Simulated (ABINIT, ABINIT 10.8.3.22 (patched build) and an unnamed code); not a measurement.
## Excitons of Li2HN (R3m): kernels and approximations

How far does the k mesh set the exciton binding of Li2HN (R3m)?

Method: PBEsol and many-body steps on it, plane waves, in ABINIT 10.8.3.22 (patched build) and the unnamed code.

**1. Set-up**

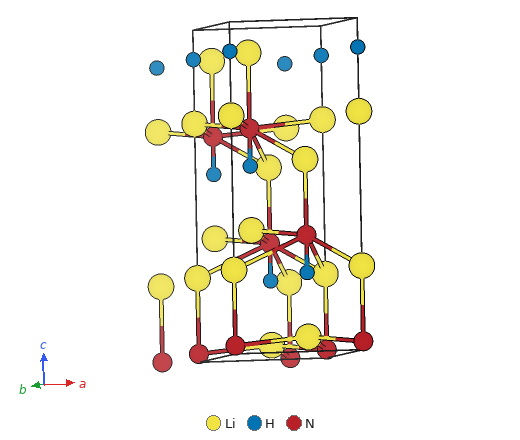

The starting structure, seen slightly off an axis (lithium yellow, hydrogen blue, nitrogen red). 1×2×1 cells are drawn. This picture shows the conventional cell, with its axes. Bonds to atoms that aren't drawn are left out. Some periodic images of atoms are drawn too.

Coordinates:

```cif
data_structure
_symmetry_space_group_name_H-M 'R3m:H'
_symmetry_Int_Tables_number 160
_cell_length_a 3.6031
_cell_length_b 3.6031
_cell_length_c 9.0970
_cell_angle_alpha 90.000
_cell_angle_beta 90.000
_cell_angle_gamma 120.000
_cell_volume 102.28
loop_
_atom_site_label
_atom_site_type_symbol
_atom_site_symmetry_multiplicity
_atom_site_Wyckoff_symbol
_atom_site_fract_x
_atom_site_fract_y
_atom_site_fract_z
_atom_site_occupancy
Li1 Li 3 a 0.66667 0.33333 0.05112 1
Li2 Li 3 a 0.00000 0.00000 0.25275 1
H1 H 3 a 0.66667 0.33333 0.24482 1
N1 N 3 a 0.00000 0.00000 0.02497 1
```

The cell and positions are those that the Materials Project relaxed with its own functionals (PBE, PBE+U or r2SCAN), kept fixed.

**2. Empty states on the mesh, 4×4×4 mesh, 33 bands**

This step: ABINIT 10.8.3.22 (patched build); DFT, PBEsol, plane waves, norm-conserving pseudopotentials.

The sums over transitions need many empty states on a uniform mesh; this step solves for them.

File run.abi:

```
acell 3*1.0 Angstrom
rprim 
  1.801550854310 1.040125870694 3.032341226900
  -1.801550854310 1.040125870694 3.032341226900
  0.000000000000 -2.080251741389 3.032341226900
ntypat 3
znucl 3 1 7
natom 4
typat 1 1 2 3
xred 
  0.282210000000 0.282210000000 0.282210000000
  0.747246000000 0.747246000000 0.747246000000
  0.088517000000 0.088517000000 0.088517000000
  0.975026000000 0.975026000000 0.975026000000
pp_dirpath "pseudos"
pseudos "Li.upf, H.upf, N.upf"
ecut 36
ngkpt 4 4 4
nshiftk 1
shiftk 0 0 0
kptopt 1
chksymbreak 0
iscf -2
irdden 1
istwfk *1
nband 33
nbdbuf 4
tolwfr 1e-09
nstep 60
prtvol 0
indata_prefix "in"
outdata_prefix "out"
tmpdata_prefix "tmp"
```

The run is started by

```sh
$ abinit run.abi > log
```

Numbers of over 12 decimals in the logs are rounded to 6 here.

The log of the run:

```text
.Version 10.8.3.22 of ABINIT. v10.8.2 released Aug 2026.

 Symmetries : space group R3 m (#160); Bravais hR (rhombohedral)
[... echo of the input left out ...]
== DATASET  1 ==================================================================
-   mpi_nproc: 1, omp_nthreads: -1 (-1 if OMP is not activated)

--- !DatasetInfo
iteration_state: {dtset: 1, }
dimensions: {natom: 4, nkpt: 13, mband: 33, nsppol: 1, nspinor: 1, nspden: 1, mpw: 2393, }
cutoff_energies: {ecut:  36.0, pawecutdg:  -1.0, }
[...]
0.86037    0.88420    0.88420    0.90234    1.12113    1.34539    1.34539    1.42527
   1.42527    1.44335    1.44335    1.48238    1.51737    1.59375    1.59375    1.71479
   1.75002
 prteigrs : prtvol=0 or 1, do not print more k-points.

== END DATASET(S) ==============================================================
================================================================================

 -outvars: echo values of variables after computation  --------
            nband          33
             nkpt          13
          spgroup         160
 [... the other variables as echoed above ...]

 Calculation completed.
```

The job ended after 15 s (1 MPI rank of Arm Neoverse V1, shared host; peak memory 0.07 GiB).

Numbers from this step:

- gap: 2.408 eV
- k of the valence top: 0, 0, 0
- k of the conduction bottom: 0, 0, 0
- least direct gap: 2.408 eV
- k points computed: 13
- lowest point of the top converged band, above the valence top: 37.80 eV

On this mesh the gap is 2.408 eV.

The density comes from a self-consistent run that is not shown.

**3. Screening, 4×4×4 mesh, 29 bands, screening to 98 eV**

The RPA dielectric matrix is built and inverted for each q.

This step: RPA screening on PBEsol, plane waves, norm-conserving pseudopotentials.

Changes to run.abi since step 2:

```diff
@@ -22,10 +22,11 @@
 chksymbreak 0
-iscf -2
-irdden 1
 istwfk *1
-nband 33
-nbdbuf 4
-tolwfr 1e-09
-nstep 60
-prtvol 0
+occopt 1
+irdwfk 1
+optdriver 3
+nband 29
+ecuteps 3.6
+inclvkb 2
+awtr 1
+symchi 1
 indata_prefix "in"
```

The run is started by

```sh
$ abinit run.abi > log
```

The log of the run:

```text
.Version 10.8.3.22 of ABINIT. v10.8.2 released Aug 2026.

 Symmetries : space group R3 m (#160); Bravais hR (rhombohedral)
[... echo of the input left out ...]
== DATASET  1 ==================================================================
-   mpi_nproc: 1, omp_nthreads: -1 (-1 if OMP is not activated)

--- !DatasetInfo
iteration_state: {dtset: 1, }
dimensions: {natom: 4, nkpt: 13, mband: 29, nsppol: 1, nspinor: 1, nspden: 1, mpw: 2393, }
cutoff_energies: {ecut:  36.0, pawecutdg:  -1.0, }
[...]
--------------------------------------------------------------------------------
[... chi0 elements left out ...]
 For q-point:  0.000010 0.000020 0.000030
  dielectric constant =   3.6441
  dielectric constant without local fields =   4.1439

  Average fulfillment of the sum rule on Im[epsilon] for q-point    1 :     41.26  [%]
[... wings left out ...]
  q-point number  2        q = ( 0.250000, 0.000000, 0.000000) [r.l.u.]
--------------------------------------------------------------------------------
[... chi0 elements left out ...]
  Average fulfillment of the sum rule on Im[epsilon] for q-point    2 :     61.60  [%]

 [... 11 further q-points ...]
```

Run time: 14 s. Hardware: 1 MPI rank; peak memory 0.16 GiB.

This step gave:

```yaml
eps_infinity_with_local_fields_on_this_mesh_along_the_program_s_q_direction: 3.644
the_same_without_local_fields: 4.144
plasma_frequency: 22.03 eV
plane_waves_in_the_screening_matrix: 65
```

Local fields lower ε∞ by 12 %. On a Γ-centred mesh this coarse the value itself is usually too large, while a short band sum pulls it down.

**4. Self-energy, 4×4×4 mesh, 29 bands, screening to 98 eV**

The self-energy is evaluated for the states that the input lists, and the levels follow from it, in one-shot runs by the linearised quasiparticle equation.

This step: G0W0 on PBEsol, plane waves, norm-conserving pseudopotentials.

Changes to run.abi since step 3:

```diff
@@ -25,8 +25,15 @@
 irdwfk 1
-optdriver 3
+optdriver 4
 nband 29
+gwcalctyp 0
+ecutsigx 36
+symsigma 1
+nkptgw 1
+kptgw 
+  0.0000000000 0.0000000000 0.0000000000
+bdgw 
+  5 8
 ecuteps 3.6
-inclvkb 2
-awtr 1
-symchi 1
+irdscr 1
+ppmodel 1
 indata_prefix "in"
```

The run is started by

```sh
$ abinit run.abi > log
```

The log of the run:

```text
.Version 10.8.3.22 of ABINIT. v10.8.2 released Aug 2026.

 Symmetries : space group R3 m (#160); Bravais hR (rhombohedral)
[... echo of the input left out ...]
== DATASET  1 ==================================================================
-   mpi_nproc: 1, omp_nthreads: -1 (-1 if OMP is not activated)

--- !DatasetInfo
iteration_state: {dtset: 1, }
dimensions: {natom: 4, nkpt: 13, mband: 29, nsppol: 1, nspinor: 1, nspden: 1, mpw: 2393, }
cutoff_energies: {ecut:  36.0, pawecutdg:  -1.0, }
[...]
6   1.344 -15.942 -19.982   3.460   0.774  -0.292 -16.391  -0.449   0.895
        7   3.753 -10.253  -5.816  -3.190   0.820  -0.219  -9.230   1.023   4.775
        8   8.129  -9.332  -4.079  -3.574   0.825  -0.213  -7.947   1.384   9.513

== END DATASET(S) ==============================================================
================================================================================

 -outvars: echo values of variables after computation  --------
           etotal      0.0000000000E+00
            nband          29
             nkpt          13
          spgroup         160
 [... the other variables as echoed above ...]

 Calculation completed.
```

Run time: 2.7 s. Hardware: 1 MPI rank; peak memory 0.17 GiB.

This step gave:

* G0W0 gap on the points computed: 3.880 eV
* starting gap on the mesh: 2.408 eV
* k of the valence top: 0, 0, 0
* k of the conduction bottom: 0, 0, 0
* least direct G0W0 gap on the computed points: 3.880 eV

The gap on the mesh goes from 2.41 eV to 3.88 eV, a correction of +1.47 eV.

The gap opens by 1.472 eV; the next steps shift the empty bands rigidly by 1.472 eV.

**5. Excitons**

Light makes an electron and a hole together. The Bethe-Salpeter equation adds their screened attraction and their exchange, in a window of bands around the gap.

This step: Bethe-Salpeter equation on PBEsol with a scissors shift, plane waves, norm-conserving pseudopotentials.

Changes to run.abi since step 4:

```diff
@@ -25,15 +25,17 @@
 irdwfk 1
-optdriver 4
-nband 29
-gwcalctyp 0
-ecutsigx 36
-symsigma 1
-nkptgw 1
-kptgw 
-  0.0000000000 0.0000000000 0.0000000000
-bdgw 
-  5 8
+optdriver 99
+bs_calctype 1
+mbpt_sciss 1.472 eV
+bs_loband 4
+nband 8
+bs_exchange_term 1
+bs_coulomb_term 11
+bs_coupling 0
+bs_algorithm 1
+bs_freq_mesh 0 10 0.1 eV
+zcut 0.15 eV
 ecuteps 3.6
+ecutwfn 18
+inclvkb 2
 irdscr 1
-ppmodel 1
 indata_prefix "in"
```

The run is started by

```sh
$ abinit run.abi > log
```

The log of the run:

```text
.Version 10.8.3.22 of ABINIT. v10.8.2 released Aug 2026.

 Symmetries : space group R3 m (#160); Bravais hR (rhombohedral)
[... echo of the input left out ...]
== DATASET  1 ==================================================================
-   mpi_nproc: 1, omp_nthreads: -1 (-1 if OMP is not activated)

--- !DatasetInfo
iteration_state: {dtset: 1, }
dimensions: {natom: 4, nkpt: 13, mband: 8, nsppol: 1, nspinor: 1, nspden: 1, mpw: 875, }
cutoff_energies: {ecut:  18.0, pawecutdg:  -1.0, }
electrons: {nelect:   1.20000000E+01, charge:   0.00000000E+00, occopt:   1.00000000E+00, tsmear:   1.00000000E-02, }

 Exciton: Calculation of dielectric properties by solving the Bethe-Salpeter equation
 in frequency domain and reciprocal space on a transitions basis set.
 Based on a program developed by L. Reining, V. Olevano, F. Sottile,
 S. Albrecht, and G. Onida. Incorporated in ABINIT by M. Giantomassi.

.Using double precision arithmetic ; gwpc =  8

[... cell and pseudopotentials left out ...]
--------------------------------------------------------------------------------

 ==== K-mesh for the wavefunctions ====
 Number of points in the irreducible wedge :    13
[... list of points left out ...]
 Together with  6 symmetry operations and time-reversal symmetry
 yields    64 points in the full Brillouin Zone.

 ==== Q-mesh for the screening function ====
 Number of points in the irreducible wedge :    13
[... list of points left out ...]
 Together with  6 symmetry operations and time-reversal symmetry
 yields    64 points in the full Brillouin Zone.

 vcoul_init : cutoff-mode = AUXILIARY_FUNCTION
 q-points for optical limit:   1
     1)      0.000010    0.000020    0.000030
 setmesh: FFT mesh size selected  =    20x   20x   20
          total number of points  =         8000

 ==== Fundamental parameters for the solution of the Bethe-Salpeter equation: ====
 Algorithm: Direct diagonalization.
 Dimension of the v, W matrices,  npweps  = 65
 Cutoff for the wavefunctions,    npwwfn  = 875
 Number of k-points in the IBZ,   nkibz   = 13
 Highest empty band included,     nband   = 8
 === Spin UP ===
 Number of resonant transitions          384
 Lowest occupied state                   4
 Highest occupied state                  6
 Lowest unoccupied state                 7
 Highest unoccupied state                8
 Minimum frequency [eV]           Emin    =   0.00
 Maximum frequency [eV]           Emax    =  10.00
 Frequency step [eV]              dE      =   0.10
 Lorentzian broadening [eV]       eta     =   0.15
 RPA L0 with KS energies and KS wavefunctions
 Scissors operator energy [eV] =          1.47
 Local fields effects (v term) included
 Excitonic effects (W term) included
 Full W_GG' included
 W is read from an external SCR file
 Resonant-only calculation (Hermitian case)

 Calculating epsilon_Macro(q-->0,w), along the following directions:
 q = (  0.887712  0.000000  0.000000) [r.l.u.]
 q = (  0.000000  0.887712  0.000000) [r.l.u.]
 q = (  0.000000  0.000000  0.887712) [r.l.u.]
 q = (  0.541833 -0.541833  0.000000) [r.l.u.]
 q = (  0.312827  0.312827 -0.625655) [r.l.u.]
 q = (  0.912005  0.912005  0.912005) [r.l.u.]
 Number of electrons calculated from density =   11.9893; Expected =   12.0000
 average of density, n =  0.052112
 r_s =    1.6608
 omega_plasma =   22.0203 [eV]

. Writing resonant excitonic Hamiltonian on file out_BSR; file size=   0.00 [Gb].
 Direct diagonalization of the resonant excitonic Hamiltonian, Matrix size= 384
. Using LAPACK sequential version.
 Excitonic eigenvalues in eV up to n=   32
   3.00041   3.00128   4.30115   4.30398   4.53800   4.56522   4.56630   4.61683
   4.68901   4.69029   4.75160   4.75510   4.75574   4.81507   4.81578   4.94153
   4.96848   4.97428   5.00682   5.00741   5.01268   5.02388   5.02462   5.02836
   5.24344   5.24368   5.25600   5.26484   5.26906   5.28393   5.59198   5.59709

 First excitonic eigenvalue=    3.00 [eV]
 Last  excitonic eigenvalue=   14.18 [eV]

 GW  direct gap       3.88  0.00 [eV]
 EXC direct gap       3.00  0.00 [eV]
 EXC binding energy   0.88  0.00 [eV]

 Excitonic eigenvalues up to the GW energy gap [eV]
  1 (  3.00  0.00)
  2 (  3.00  0.00)

 Macroscopic dielectric function:
 omega [eV] <KS_RPA_nlf>  <GW_RPA_nlf>  <BSE>
   0.0000   3.1696   0.0000   2.6859   0.0000   3.1595   0.0000
   0.1000   3.1707   0.0033   2.6863   0.0012   3.1604   0.0029
   0.2000   3.1740   0.0066   2.6875   0.0024   3.1634   0.0059
   0.3000   3.1795   0.0100   2.6895   0.0036   3.1682   0.0089
   0.4000   3.1872   0.0136   2.6923   0.0049   3.1751   0.0119
   0.5000   3.1974   0.0173   2.6960   0.0062   3.1840   0.0151
   0.6000   3.2101   0.0212   2.7005   0.0074   3.1951   0.0184
   0.7000   3.2254   0.0255   2.7059   0.0088   3.2085   0.0219
   0.8000   3.2437   0.0301   2.7121   0.0101   3.2242   0.0256
   0.9000   3.2652   0.0352   2.7193   0.0115   3.2424   0.0296

 Writing KS-RPA macroscopic dielectric function without local fields to file: out_RPA_NLF_MDF
 Writing GW-RPA macroscopic dielectric function without local fields to file: out_GW_NLF_MDF
 Writing EXC Macroscopic dielectric function to file: out_EXC_MDF

== END DATASET(S) ==============================================================
================================================================================

 -outvars: echo values of variables after computation  --------
           etotal      0.0000000000E+00
            nband           8
             nkpt          13
          spgroup         160
 [... the other variables as echoed above ...]

 Calculation completed.
```

Wall time 8.1 s (1 MPI rank); peak memory 0.09 GiB.

Numbers from this step:

```
direct gap of the transition levels                            : 3.880 eV
transitions in the window                                      : 384
first strong exciton (over a fiftieth of the strongest listed) : 3.000 eV
lowest state                                                   : 3.000 eV
binding of the lowest state below the direct gap               : 0.8796 eV
Coulomb term of one mesh cell                                  : 0.8652 eV
```

The binding is 1.0 times the screened Coulomb term of one mesh cell (0.87 eV), so it is not shown settled.

The lowest state lies at 3.000 eV, 0.880 eV under the direct gap.

Lines within 3 meV are set at the lowest of them, and the highest group, which the list may cut short, is left out; lines within 3 meV are set at the lowest of them, and the highest group, which the list may cut short, is left out. Lines of the exciton spectrum (strongest = 100):

| position (eV) | lines merged | oscillator strength, relative |
| --- | --- | --- |
| 3.000 | 2 | 77 |
| 4.301 | 2 | 100 |
| 4.538 | 1 | 0.0 |
| 4.565 | 2 | 0.4 |
| 4.617 | 1 | 0.0 |
| 4.689 | 2 | 3.6 |
| 4.752 | 1 | 5.8 |
| 4.755 | 2 | 20 |

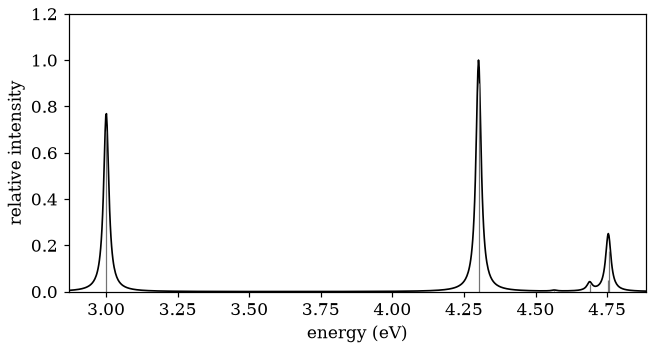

The exciton spectrum, broadened with Lorentzians of width 0.022 eV; bars mark the lines.

The ε₂ has structure finer than the step of the table below, so its rows give means over 0.5 eV, whole bins alone (the curve runs from 0 to 10 eV). Peaks (eV: height): BSE 3.00: 3.54, 4.30: 4.93, 4.90: 4.80, 5.80: 4.69, 7.30: 4.01, 8.60: 2.71, 9.10: 2.70; no electron-hole interaction 3.90: 1.98, 5.80: 4.38, 6.70: 5.12, 8.90: 4.37; Kohn-Sham, no shift 2.40: 2.00, 4.30: 4.31, 5.20: 5.25, 7.90: 4.42, 8.90: 4.36.

Mean over the three Cartesian directions of q; broadening 0.15 eV; transition window only. Limits: finite bands, cutoff and mesh; coarse k mesh; exciton not shown settled in the k mesh. The ε₂ by photon energy; means over each step:

| photon energy (eV) | BSE | no electron-hole interaction | Kohn-Sham, no shift |
| --- | --- | --- | --- |
| 0.5 | 0.0146 | 0.00609 | 0.0166 |
| 1.0 | 0.0326 | 0.0128 | 0.0394 |
| 1.5 | 0.0610 | 0.0212 | 0.0880 |
| 2.0 | 0.124 | 0.0330 | 0.386 |
| 2.5 | 0.443 | 0.0530 | 1.20 |
| 3.0 | 2.19 | 0.102 | 0.318 |
| 3.5 | 0.655 | 0.450 | 0.594 |
| 4.0 | 1.67 | 1.16 | 2.90 |
| 4.5 | 3.36 | 0.317 | 3.21 |
| 5.0 | 3.57 | 0.658 | 3.32 |
| 5.5 | 2.57 | 3.06 | 3.39 |
| 6.0 | 3.80 | 3.09 | 2.56 |
| 6.5 | 2.54 | 3.48 | 1.68 |
| 7.0 | 2.48 | 3.27 | 2.23 |
| 7.5 | 3.86 | 2.54 | 3.95 |
| 8.0 | 2.96 | 1.68 | 3.52 |
| 8.5 | 2.30 | 2.30 | 3.09 |
| 9.0 | 2.34 | 3.99 | 3.26 |
| 9.5 | 1.99 | 3.43 | 1.20 |

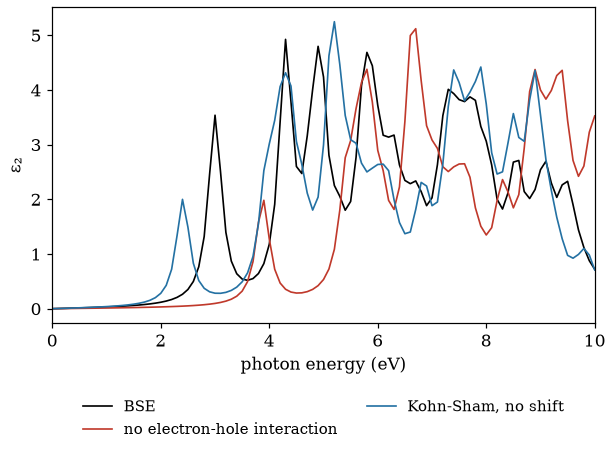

ε₂, plotted against photon energy.

**6. Triplet (no exchange term)**

Changes to run.abi since step 5:

```diff
@@ -28,5 +28,5 @@
 mbpt_sciss 1.472 eV
-bs_loband 4
+bs_loband 5
 nband 8
-bs_exchange_term 1
+bs_exchange_term 0
 bs_coulomb_term 11
@@ -34,3 +34,3 @@
 bs_algorithm 1
-bs_freq_mesh 0 10 0.1 eV
+bs_freq_mesh 0 8 0.05 eV
 zcut 0.15 eV
```

The run is started by

```sh
$ abinit run.abi > log
```

The log of the run:

```text
.Version 10.8.3.22 of ABINIT. v10.8.2 released Aug 2026.

 Symmetries : space group R3 m (#160); Bravais hR (rhombohedral)
[... echo of the input left out ...]
== DATASET  1 ==================================================================
-   mpi_nproc: 1, omp_nthreads: -1 (-1 if OMP is not activated)

--- !DatasetInfo
iteration_state: {dtset: 1, }
dimensions: {natom: 4, nkpt: 13, mband: 8, nsppol: 1, nspinor: 1, nspden: 1, mpw: 875, }
cutoff_energies: {ecut:  18.0, pawecutdg:  -1.0, }
electrons: {nelect:   1.20000000E+01, charge:   0.00000000E+00, occopt:   1.00000000E+00, tsmear:   1.00000000E-02, }

 Exciton: Calculation of dielectric properties by solving the Bethe-Salpeter equation
 in frequency domain and reciprocal space on a transitions basis set.
 Based on a program developed by L. Reining, V. Olevano, F. Sottile,
 S. Albrecht, and G. Onida. Incorporated in ABINIT by M. Giantomassi.

.Using double precision arithmetic ; gwpc =  8

[... cell and pseudopotentials left out ...]
--------------------------------------------------------------------------------

 ==== K-mesh for the wavefunctions ====
 Number of points in the irreducible wedge :    13
[... list of points left out ...]
 Together with  6 symmetry operations and time-reversal symmetry
 yields    64 points in the full Brillouin Zone.

 ==== Q-mesh for the screening function ====
 Number of points in the irreducible wedge :    13
[... list of points left out ...]
 Together with  6 symmetry operations and time-reversal symmetry
 yields    64 points in the full Brillouin Zone.

 vcoul_init : cutoff-mode = AUXILIARY_FUNCTION
 q-points for optical limit:   1
     1)      0.000010    0.000020    0.000030
 setmesh: FFT mesh size selected  =    20x   20x   20
          total number of points  =         8000

[...]
q = (  0.912005  0.912005  0.912005) [r.l.u.]
 Number of electrons calculated from density =   11.9893; Expected =   12.0000
 average of density, n =  0.052112
 r_s =    1.6608
 omega_plasma =   22.0203 [eV]

. Writing resonant excitonic Hamiltonian on file out_BSR; file size=   0.00 [Gb].
 Direct diagonalization of the resonant excitonic Hamiltonian, Matrix size= 256
. Using LAPACK sequential version.
 Excitonic eigenvalues in eV up to n=   32
   2.94764   2.94846   4.14553   4.14849   4.53798   4.55072   4.55202   4.61658
   4.66395   4.66596   4.73270   4.73468   4.75170   4.80104   4.80204   4.85929
   4.94765   4.95466   5.00129   5.00183   5.01263   5.01877   5.01952   5.02830
   5.15641   5.22759   5.22807   5.25630   5.26128   5.26666   5.55380   5.55735

 First excitonic eigenvalue=    2.95 [eV]
 Last  excitonic eigenvalue=    9.99 [eV]

 GW  direct gap       3.88  0.00 [eV]
 EXC direct gap       2.95  0.00 [eV]
 EXC binding energy   0.93  0.00 [eV]

 Excitonic eigenvalues up to the GW energy gap [eV]
  1 (  2.95  0.00)
  2 (  2.95  0.00)

 Macroscopic dielectric function:
 omega [eV] <KS_RPA_nlf>  <GW_RPA_nlf>  <BSE>
   0.0000   2.8150   0.0000   2.3834   0.0000   2.8627   0.0000
   0.0500   2.8153   0.0016   2.3835   0.0006   2.8630   0.0016
   0.1000   2.8161   0.0031   2.3837   0.0011   2.8638   0.0031
[...]
0.4000   2.8318   0.0129   2.3893   0.0045   2.8794   0.0128
   0.4500   2.8364   0.0147   2.3909   0.0051   2.8839   0.0145

 Writing KS-RPA macroscopic dielectric function without local fields to file: out_RPA_NLF_MDF
 Writing GW-RPA macroscopic dielectric function without local fields to file: out_GW_NLF_MDF
 Writing EXC Macroscopic dielectric function to file: out_EXC_MDF

== END DATASET(S) ==============================================================
================================================================================

 -outvars: echo values of variables after computation  --------
           etotal      0.0000000000E+00
            nband           8
             nkpt          13
          spgroup         160
 [... the other variables as echoed above ...]

 Calculation completed.
```

The job ended after 5 s (1 MPI rank; peak memory 0.09 GiB).

The lowest triplet lies at 2.948 eV; without spin-orbit coupling triplets are dark, so no spectrum is read.

(Continued in part 2 of 3.)

[Paths, hosts, dates, memory and timing lines, banners, echoed tables and standing remarks are left out of the program output.]

[Logs are printed without paths, hosts, clocks, repeated set-up lines and the standing remarks that a program may print on its own settings, such as how far it seeks lower states.]

[Runs of the session that timed out or met a known fault of the program may be left out.]

[Hosts, paths, dates, database ids (printed as entryN), source tags and the programs' standing remarks are cut or masked in the printed files.]

[G0W0 gaps are taken among the corrected bands and points alone; a level outside them can change the order at an edge.]

[Where the unnamed code stands beside ABINIT at settings called matched, ABINIT's density can come from a denser mesh and the files from another edition; pairs whose starting gaps differed by over 0.03 eV were left out, so agreement reads better than it is.]
